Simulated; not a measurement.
**LiBi: biaxial against axial strain**

The task, for LiBi: strain the cell in the xy plane and along z independently.

Computed with an electronic-structure code (DFT PBEsol, scalar-relativistic, plane waves, PAW, unless a step's input says otherwise).

### 1 The structure to begin with

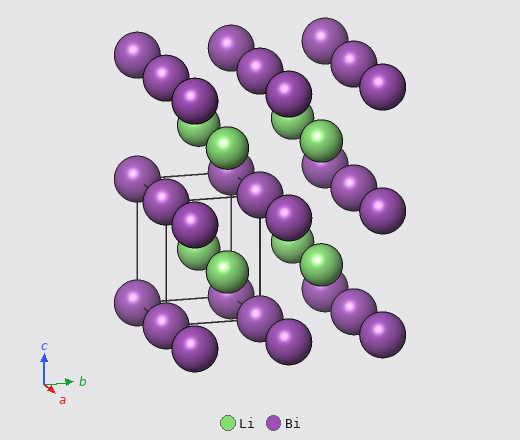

Start, viewed slightly off an axis; lithium green, bismuth purple. 2×2×2 cells are drawn. Atoms on the faces are drawn again on the opposite ones.

Structure file:

```
Li Bi
1.0
     3.32059    0.00000    0.00000
     0.00000    3.32059    0.00000
     0.00000    0.00000    4.31979
Li Bi
1 1
Direct
  0.50000 0.50000 0.50000
  0.00000 0.00000 0.00000
```

It goes back to a database entry, which need not be the stable form.

No relaxation comes first: the listed cell is the starting point.

### 2 Zero of energy

Reference values: F = -12445.8268 eV; pressure -0.93 GPa; largest force 0.000 eV/Å; gap on the mesh none (metal). It was computed beforehand with the settings of the runs below.

### 3 The scan: biaxial against axial strain

The cell is strained by p along both x and y and by q along z, with fractional coordinates fixed.

### 4 p = -0.080, q = -0.080

File input.yaml:

```yaml
crystal:
  lattice:
    - [3.0549428276, 0.0, 0.0]
    - [0.0, 3.0549428276, 0.0]
    - [0.0, 0.0, 3.9742051072]
  atoms:
    - { symbol: Li, position: [0.5, 0.5, 0.5] }
    - { symbol: Bi, position: [0.0, 0.0, 0.0] }
basis:
  ecutwfc: 420
kpoints:
  mp_grid: { grid: [14, 14, 12] }
hamiltonian:
  xc: pbesol
scf:
  occupations: { method: gaussian, width: 0.15 }
output:
  forces: true
  stress: true
  eigenvalues: true
```

Output, cut to the lines that bear on the results:

```text
Warning: RAYON_NUM_THREADS=1 ignored (pool sized by the plan → 1); use --threads N
[...]
Pseudopotentials: kind: paw
Pseudopotential: Li, paw, valence charge 3, recommended cutoff 420 eV (normal), Li.paw
Pseudopotential: Bi, paw, valence charge 15, recommended cutoff 420 eV (normal), Bi.paw
Functional definition: PBEsol
[...]
Crystal: 2 atoms, lattice volume = 37.090 Å³
Basis set: ecut = 420 eV, 725 PW (Γ), exchange–correlation on 48×48×54 points (8 copies of the dense FFT grid, shifted against one another)
Bands: 13, of which v1, the nominal top of the filled ones, is band 9 counted from 1 (8 counted from 0)
Symmetry: 16 space group operations
Space group: P4/mmm (ITA 123), of the structure as read, at distance tolerance 3.3e-5 Å
k-points: 252 of 2352
[...]
SCF iter   1: F=—  HF=-12445.471658 eV  |F-HF|=—  |Δ(HF+E_count)|=         —  Δρ=3.82e-3  dr2=9.16e-3  ethr=1.77e-3  ⟨swp⟩=4.9  Hψ=15830  notcnv=0
[...]
SCF iter   6: F=-12445.466767 eV  HF=-12445.466767 eV  |F-HF|=1.50e-8  |Δ(HF+E_count)|=   1.50e-8  Δρ=7.13e-6  dr2=1.61e-8  ethr=5.56e-10  ⟨swp⟩=7.0  Hψ=16129  notcnv=0
[...]
SCF converged after 6 iterations
Free energy (F): -12445.466767 eV
[...]
E sigma→0 (E₀):  -12445.463999 eV
Entropy (-TS):   -0.005536 eV (-2.768 meV/atom)
Fermi energy:    11.661281 eV
[...]
--- Forces (eV/Å), atoms counted from 1 ---
  atom   1  Li     0.00000000    -0.00000000     0.00000000
  atom   2  Bi    -0.00000000     0.00000000     0.00000000
[...]
--- Stress (GPa, compression-positive) ---
       17.581141       0.000000       0.000000
        0.000000      17.581141       0.000000
        0.000000       0.000000      10.099604
  P = ⅓ Tr σ = 15.0873 GPa (150.873 kbar)
--- Band table (eV; the first three rows and the last of 252) ---
  k-point 0: bands = ["-34.6441", "-11.6686", "-11.3329", "-11.0873", "-11.0873", "-11.0829", "-2.3410", "9.0385", "13.5949", "14.8950", "14.8950", "19.4768", "19.7841"]
[...]
```

Wall time 6.5 s (1 thread of an Arm CPU, shared host); peak memory 0.38 GiB.

### 5 p = -0.080, q = 0.000

Changes to input.yaml since step 4:

```diff
@@ -4,3 +4,3 @@
     - [0.0, 3.0549428276, 0.0]
-    - [0.0, 0.0, 3.9742051072]
+    - [0.0, 0.0, 4.31978816]
   atoms:
```

Output, cut to the lines that bear on the results:

```text
[...]
SCF converged after 6 iterations
Free energy (F): -12445.583134 eV
[...]
E sigma→0 (E₀):  -12445.580233 eV
Entropy (-TS):   -0.005802 eV (-2.901 meV/atom)
Fermi energy:    10.491425 eV
[...]
--- Forces (eV/Å), atoms counted from 1 ---
  atom   1  Li     0.00000000     0.00000000     0.00000000
  atom   2  Bi    -0.00000000     0.00000000     0.00000000
[...]
--- Stress (GPa, compression-positive) ---
       13.750460       0.000000       0.000000
        0.000000      13.750460       0.000000
        0.000000       0.000000       2.102339
  P = ⅓ Tr σ = 9.8678 GPa (98.678 kbar)
--- Band table (eV; the first three rows and the last of 252) ---
  k-point 0: bands = ["-35.9276", "-12.7585", "-12.4116", "-12.1761", "-12.1761", "-12.1726", "-3.2206", "7.3166", "11.4109", "14.2256", "14.2256", "18.7192", "18.8157"]
[...]
```

It took 6.9 s on 1 thread of an Arm CPU, shared host; peak memory 0.39 GiB.

### 6 p = -0.080, q = 0.080

Changes to input.yaml since step 5:

```diff
@@ -4,3 +4,3 @@
     - [0.0, 3.0549428276, 0.0]
-    - [0.0, 0.0, 4.31978816]
+    - [0.0, 0.0, 4.6653712128]
   atoms:
```

Output, cut to the lines that bear on the results:

```text
Warning: RAYON_NUM_THREADS=1 ignored (pool sized by the plan → 1); use --threads N
[...]
Pseudopotentials: kind: paw
Pseudopotential: Li, paw, valence charge 3, recommended cutoff 420 eV (normal), Li.paw
Pseudopotential: Bi, paw, valence charge 15, recommended cutoff 420 eV (normal), Bi.paw
Functional definition: PBEsol
[...]
Crystal: 2 atoms, lattice volume = 43.540 Å³
Basis set: ecut = 420 eV, 855 PW (Γ), exchange–correlation on 48×48×64 points (8 copies of the dense FFT grid, shifted against one another)
Bands: 13, of which v1, the nominal top of the filled ones, is band 9 counted from 1 (8 counted from 0)
Symmetry: 16 space group operations
Space group: P4/mmm (ITA 123), of the structure as read, at distance tolerance 3.5e-5 Å
k-points: 252 of 2352
[...]
SCF iter   1: F=—  HF=-12445.571754 eV  |F-HF|=—  |Δ(HF+E_count)|=         —  Δρ=4.15e-3  dr2=2.05e-2  ethr=1.77e-3  ⟨swp⟩=4.9  Hψ=15784  notcnv=0
[...]
SCF iter   6: F=-12445.562876 eV  HF=-12445.562876 eV  |F-HF|=1.74e-9  |Δ(HF+E_count)|=   1.62e-8  Δρ=3.46e-6  dr2=4.84e-9  ethr=5.56e-10  ⟨swp⟩=7.0  Hψ=16366  notcnv=0
[...]
SCF converged after 6 iterations
Free energy (F): -12445.562876 eV
[...]
E sigma→0 (E₀):  -12445.559970 eV
Entropy (-TS):   -0.005813 eV (-2.906 meV/atom)
Fermi energy:    9.605238 eV
[...]
--- Forces (eV/Å), atoms counted from 1 ---
  atom   1  Li     0.00000000     0.00000000     0.00000000
  atom   2  Bi    -0.00000000    -0.00000000     0.00000000
[...]
--- Stress (GPa, compression-positive) ---
       11.837742       0.000000       0.000000
        0.000000      11.837742       0.000000
        0.000000       0.000000      -3.685083
  P = ⅓ Tr σ = 6.6635 GPa (66.635 kbar)
--- Band table (eV; the first three rows and the last of 252) ---
  k-point 0: bands = ["-37.0979", "-13.6509", "-13.3106", "-13.0750", "-13.0750", "-13.0647", "-3.9736", "6.0054", "9.6409", "13.6387", "13.6387", "18.0365", "18.0864"]
[...]
```

It took 7.1 s on 1 thread of an Arm CPU, shared host; peak memory 0.4 GiB.

### 7 p = 0.000, q = -0.080

Changes to input.yaml since step 6:

```diff
@@ -2,5 +2,5 @@
   lattice:
-    - [3.0549428276, 0.0, 0.0]
-    - [0.0, 3.0549428276, 0.0]
-    - [0.0, 0.0, 4.6653712128]
+    - [3.32059003, 0.0, 0.0]
+    - [0.0, 3.32059003, 0.0]
+    - [0.0, 0.0, 3.9742051072]
   atoms:
```

Output, cut to the lines that bear on the results:

```text
Warning: RAYON_NUM_THREADS=1 ignored (pool sized by the plan → 1); use --threads N
[...]
Pseudopotentials: kind: paw
Pseudopotential: Li, paw, valence charge 3, recommended cutoff 420 eV (normal), Li.paw
Pseudopotential: Bi, paw, valence charge 15, recommended cutoff 420 eV (normal), Bi.paw
Functional definition: PBEsol
[...]
Crystal: 2 atoms, lattice volume = 43.821 Å³
Basis set: ecut = 420 eV, 861 PW (Γ), exchange–correlation on 48×48×54 points (8 copies of the dense FFT grid, shifted against one another)
Bands: 13, of which v1, the nominal top of the filled ones, is band 9 counted from 1 (8 counted from 0)
Symmetry: 16 space group operations
Space group: P4/mmm (ITA 123), of the structure as read, at distance tolerance 3.5e-5 Å
k-points: 252 of 2352
[...]
SCF iter   1: F=—  HF=-12445.813825 eV  |F-HF|=—  |Δ(HF+E_count)|=         —  Δρ=2.79e-3  dr2=4.54e-3  ethr=1.77e-3  ⟨swp⟩=4.7  Hψ=15752  notcnv=0
[...]
SCF iter   6: F=-12445.810814 eV  HF=-12445.810814 eV  |F-HF|=5.09e-10  |Δ(HF+E_count)|=   3.98e-8  Δρ=1.15e-6  dr2=8.62e-10  ethr=5.56e-10  ⟨swp⟩=6.9  Hψ=15913  notcnv=0
[...]
SCF converged after 6 iterations
Free energy (F): -12445.810814 eV
[...]
E sigma→0 (E₀):  -12445.807757 eV
Entropy (-TS):   -0.006114 eV (-3.057 meV/atom)
Fermi energy:    9.228944 eV
[...]
--- Forces (eV/Å), atoms counted from 1 ---
  atom   1  Li     0.00000000     0.00000000     0.00000000
  atom   2  Bi     0.00000000     0.00000000     0.00000000
[...]
--- Stress (GPa, compression-positive) ---
        1.413998       0.000000       0.000000
        0.000000       1.413998       0.000000
        0.000000       0.000000       2.854980
  P = ⅓ Tr σ = 1.8943 GPa (18.943 kbar)
--- Band table (eV; the first three rows and the last of 252) ---
  k-point 0: bands = ["-36.9729", "-13.6366", "-13.4651", "-13.3757", "-13.3594", "-13.3594", "-3.5081", "7.9248", "11.4560", "11.4560", "11.7105", "15.4998", "15.8737"]
[...]
```

Wall time 7.1 s (1 thread of an Arm CPU, shared host); peak memory 0.4 GiB.

### 8 Point p = 0.000, q = 0.080

Changes to input.yaml since step 7:

```diff
@@ -4,3 +4,3 @@
     - [0.0, 3.32059003, 0.0]
-    - [0.0, 0.0, 3.9742051072]
+    - [0.0, 0.0, 4.6653712128]
   atoms:
```

Output, cut to the lines that bear on the results:

```text
[...]
SCF converged after 6 iterations
Free energy (F): -12445.757518 eV
[...]
E sigma→0 (E₀):  -12445.753973 eV
Entropy (-TS):   -0.007091 eV (-3.546 meV/atom)
Fermi energy:    7.278345 eV
[...]
--- Forces (eV/Å), atoms counted from 1 ---
  atom   1  Li     0.00000000     0.00000000     0.00000000
  atom   2  Bi    -0.00000000    -0.00000000     0.00000000
[...]
--- Stress (GPa, compression-positive) ---
       -1.645883       0.000000       0.000000
        0.000000      -1.645883       0.000000
        0.000000       0.000000      -4.373635
  P = ⅓ Tr σ = -2.5551 GPa (-25.551 kbar)
--- Band table (eV; the first three rows and the last of 252) ---
  k-point 0: bands = ["-39.1415", "-15.3853", "-15.1946", "-15.1212", "-15.1038", "-15.1038", "-4.8914", "5.0338", "8.0774", "10.3711", "10.3711", "14.1303", "14.6931"]
[...]
```

Run time: 7.9 s. Hardware: 1 thread of an Arm CPU, shared host; peak memory 0.42 GiB.

### 9 Point p = 0.080, q = -0.080

Changes to input.yaml since step 8:

```diff
@@ -2,5 +2,5 @@
   lattice:
-    - [3.32059003, 0.0, 0.0]
-    - [0.0, 3.32059003, 0.0]
-    - [0.0, 0.0, 4.6653712128]
+    - [3.5862372324, 0.0, 0.0]
+    - [0.0, 3.5862372324, 0.0]
+    - [0.0, 0.0, 3.9742051072]
   atoms:
```

Output, cut to the lines that bear on the results:

```text
Warning: RAYON_NUM_THREADS=1 ignored (pool sized by the plan → 1); use --threads N
[...]
Pseudopotentials: kind: paw
Pseudopotential: Li, paw, valence charge 3, recommended cutoff 420 eV (normal), Li.paw
Pseudopotential: Bi, paw, valence charge 15, recommended cutoff 420 eV (normal), Bi.paw
Functional definition: PBEsol
[...]
Crystal: 2 atoms, lattice volume = 51.113 Å³
Basis set: ecut = 420 eV, 977 PW (Γ), exchange–correlation on 48×48×54 points (8 copies of the dense FFT grid, shifted against one another)
Bands: 13, of which v1, the nominal top of the filled ones, is band 9 counted from 1 (8 counted from 0)
Symmetry: 16 space group operations
Space group: P4/mmm (ITA 123), of the structure as read, at distance tolerance 3.7e-5 Å
k-points: 252 of 2352
[...]
SCF iter   1: F=—  HF=-12445.726887 eV  |F-HF|=—  |Δ(HF+E_count)|=         —  Δρ=1.37e-3  dr2=5.52e-4  ethr=1.77e-3  ⟨swp⟩=4.5  Hψ=15879  notcnv=0
[...]
SCF iter   6: F=-12445.725670 eV  HF=-12445.725670 eV  |F-HF|=3.22e-8  |Δ(HF+E_count)|=   6.78e-7  Δρ=7.70e-6  dr2=3.23e-8  ethr=5.56e-10  ⟨swp⟩=4.7  Hψ=15764  notcnv=0
[...]
SCF converged after 6 iterations
Free energy (F): -12445.725670 eV
[...]
E sigma→0 (E₀):  -12445.721711 eV
Entropy (-TS):   -0.007917 eV (-3.958 meV/atom)
Fermi energy:    7.289810 eV
[...]
--- Forces (eV/Å), atoms counted from 1 ---
  atom   1  Li     0.00000000    -0.00000000    -0.00000000
  atom   2  Bi    -0.00000000     0.00000000     0.00000000
[...]
--- Stress (GPa, compression-positive) ---
       -4.179149       0.000000       0.000000
        0.000000      -4.179149       0.000000
        0.000000       0.000000      -2.949233
  P = ⅓ Tr σ = -3.7692 GPa (-37.692 kbar)
--- Band table (eV; the first three rows and the last of 252) ---
  k-point 0: bands = ["-38.9045", "-15.3185", "-15.2448", "-15.2065", "-15.1933", "-15.1933", "-4.5418", "7.0082", "8.7887", "8.7887", "9.9105", "12.5673", "13.1729"]
[...]
```

It took 8 s on 1 thread of an Arm CPU, shared host; peak memory 0.42 GiB.

### 10 At p = 0.080, q = 0.000

Changes to input.yaml since step 9:

```diff
@@ -4,3 +4,3 @@
     - [0.0, 3.5862372324, 0.0]
-    - [0.0, 0.0, 3.9742051072]
+    - [0.0, 0.0, 4.31978816]
   atoms:
```

Output, cut to the lines that bear on the results:

```text
[...]
SCF converged after 7 iterations
Free energy (F): -12445.632133 eV
[...]
E sigma→0 (E₀):  -12445.627643 eV
Entropy (-TS):   -0.008979 eV (-4.490 meV/atom)
Fermi energy:    6.376929 eV
[...]
--- Forces (eV/Å), atoms counted from 1 ---
  atom   1  Li     0.00000000    -0.00000000    -0.00000000
  atom   2  Bi    -0.00000000     0.00000000     0.00000000
[...]
--- Stress (GPa, compression-positive) ---
       -5.978341       0.000000       0.000000
        0.000000      -5.978341       0.000000
        0.000000       0.000000      -3.802745
  P = ⅓ Tr σ = -5.2531 GPa (-52.531 kbar)
--- Band table (eV; the first three rows and the last of 252) ---
  k-point 0: bands = ["-39.9203", "-16.1825", "-16.0738", "-16.0689", "-16.0406", "-16.0406", "-5.1805", "5.4367", "8.1604", "8.2787", "8.2787", "11.8475", "12.6158"]
[...]
```

Run time: 8.8 s. Hardware: 1 thread of an Arm CPU, shared host; peak memory 0.43 GiB.

### 11 Point p = 0.080, q = 0.080

Changes to input.yaml since step 10:

```diff
@@ -4,3 +4,3 @@
     - [0.0, 3.5862372324, 0.0]
-    - [0.0, 0.0, 4.31978816]
+    - [0.0, 0.0, 4.6653712128]
   atoms:
```

Output, cut to the lines that bear on the results:

```text
[...]
SCF converged after 7 iterations
Free energy (F): -12445.510977 eV
[...]
E sigma→0 (E₀):  -12445.506957 eV
Entropy (-TS):   -0.008040 eV (-4.020 meV/atom)
Fermi energy:    5.612512 eV
[...]
--- Forces (eV/Å), atoms counted from 1 ---
  atom   1  Li     0.00000000    -0.00000000     0.00000000
  atom   2  Bi    -0.00000000     0.00000000     0.00000000
[...]
--- Stress (GPa, compression-positive) ---
       -6.593841       0.000000       0.000000
        0.000000      -6.593841       0.000000
        0.000000       0.000000      -4.951518
  P = ⅓ Tr σ = -6.0464 GPa (-60.464 kbar)
--- Band table (eV; the first three rows and the last of 252) ---
  k-point 0: bands = ["-40.8438", "-16.8902", "-16.7752", "-16.7667", "-16.7392", "-16.7392", "-5.7418", "4.2493", "6.7437", "7.8304", "7.8304", "11.2894", "12.1533"]
[...]
```

Wall time 9.5 s (1 thread of an Arm CPU, shared host); peak memory 0.44 GiB.

### 12 p = -0.080, q = -0.040

Changes to input.yaml since step 11:

```diff
@@ -2,5 +2,5 @@
   lattice:
-    - [3.5862372324, 0.0, 0.0]
-    - [0.0, 3.5862372324, 0.0]
-    - [0.0, 0.0, 4.6653712128]
+    - [3.0549428276, 0.0, 0.0]
+    - [0.0, 3.0549428276, 0.0]
+    - [0.0, 0.0, 4.1469966336]
   atoms:
```

Output, cut to the lines that bear on the results:

```text
[...]
SCF converged after 6 iterations
Free energy (F): -12445.544650 eV
[...]
E sigma→0 (E₀):  -12445.541725 eV
Entropy (-TS):   -0.005849 eV (-2.925 meV/atom)
Fermi energy:    11.055083 eV
[...]
--- Forces (eV/Å), atoms counted from 1 ---
  atom   1  Li     0.00000000     0.00000000     0.00000000
  atom   2  Bi    -0.00000000     0.00000000     0.00000000
[...]
--- Stress (GPa, compression-positive) ---
       15.473172       0.000000       0.000000
        0.000000      15.473172       0.000000
        0.000000       0.000000       5.620886
  P = ⅓ Tr σ = 12.1891 GPa (121.891 kbar)
--- Band table (eV; the first three rows and the last of 252) ---
  k-point 0: bands = ["-35.3030", "-12.2390", "-11.8962", "-11.6575", "-11.6575", "-11.6531", "-2.7965", "8.1172", "12.4413", "14.5501", "14.5501", "19.0811", "19.2731"]
[...]
```

It took 6.7 s on 1 thread of an Arm CPU, shared host; peak memory 0.39 GiB.

### 13 The scan collected

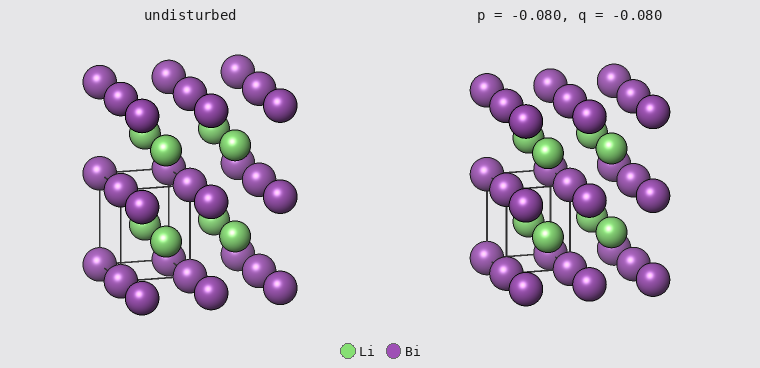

The undisturbed cell and the costliest point of the scan, at one scale, with neighbouring cells.

Energy above the undisturbed cell in meV/atom; points alike by symmetry are filled in, and a dash was not computed:

| p \ q | -0.080 | -0.040 | 0.000 | 0.040 | 0.080 |
| --- | --- | --- | --- | --- | --- |
| -0.080 | 180.0 | 141.1 | 121.8 | – | 132.0 |
| -0.040 | – | – | – | – | – |
| 0.000 | 8.0 | – | 0.0 | – | 34.6 |
| 0.040 | – | – | – | – | – |
| 0.080 | 50.6 | – | 97.3 | – | 157.9 |

Pressure in GPa:

```csv
p \ q,-0.080,-0.040,0.000,0.040,0.080
-0.080,15.1,12.2,9.9,–,6.7
-0.040,–,–,–,–,–
0.000,1.9,–,-0.9,–,-2.6
0.040,–,–,–,–,–
0.080,-3.8,–,-5.3,–,-6.0
```

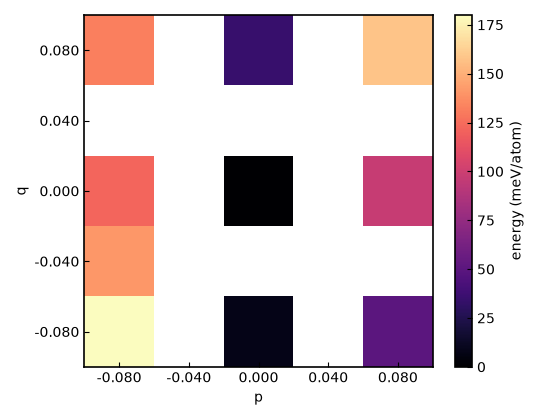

The energy map; blank cells were not computed.

### 14 Outcome

```
                         quantity                                        value
                    highest point  180.0 meV/atom at (p, q) = (-0.080, -0.080)
lowest point away from the origin              8.0 meV/atom at (0.000, -0.080)
```

The undisturbed cell is the lowest computed point. At |p| = |q| = 0.080, points where p and q have the same sign cost 169.0 meV/atom on average, those of opposite sign 91.3: stretching in the plane is cheaper with a contraction along z, the usual Poisson coupling. These runs have no spin-orbit coupling; with Bi it would split and shift bands.
